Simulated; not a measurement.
# Band structure of BaThO₃

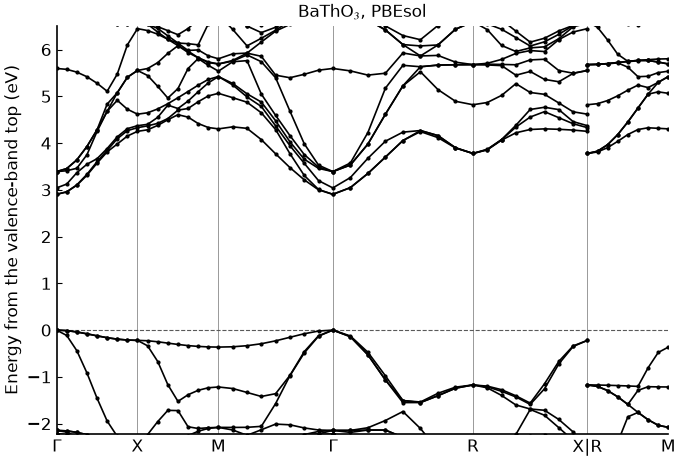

BaThO₃, cubic, space group Pm3̄m (No. 221), a = 4.480 Å. The plot shows bands computed with PBEsol (a plane-wave cutoff of 420 eV and 6 × 6 × 6 k-points). Dots are the computed points. Zero is the top of the valence band.

Both band edges lie at Γ on this path. The smallest gap on the path, 2.90 eV, is a vertical one to within 0.01 eV. PBEsol as a rule gives too small a gap, so the measured one is probably larger. Spin–orbit coupling is left out; with Th in the crystal it would split and shift some of these bands, gaps included.

| point | highest filled (eV) | lowest empty (eV) | difference (eV) |
| --- | --- | --- | --- |
| Γ | 0.00 | 2.90 | 2.90 |
| X | −0.22 | 4.25 | 4.47 |
| M | −0.36 | 4.30 | 4.67 |
| R | −1.17 | 3.78 | 4.95 |

Wall times of the underlying runs (PBEsol, BaThO3, 5 atoms, k-mesh 6×6×6, cutoff 420 eV), all on 4 threads of Arm Neoverse V2, shared host:

| run | dense mesh | wall time |
| --- | --- | --- |
| SCF | – | 1.1 s |
| SCF, dense-mesh levels and bands, from a saved state | 8×8×8 | 2.1 s |
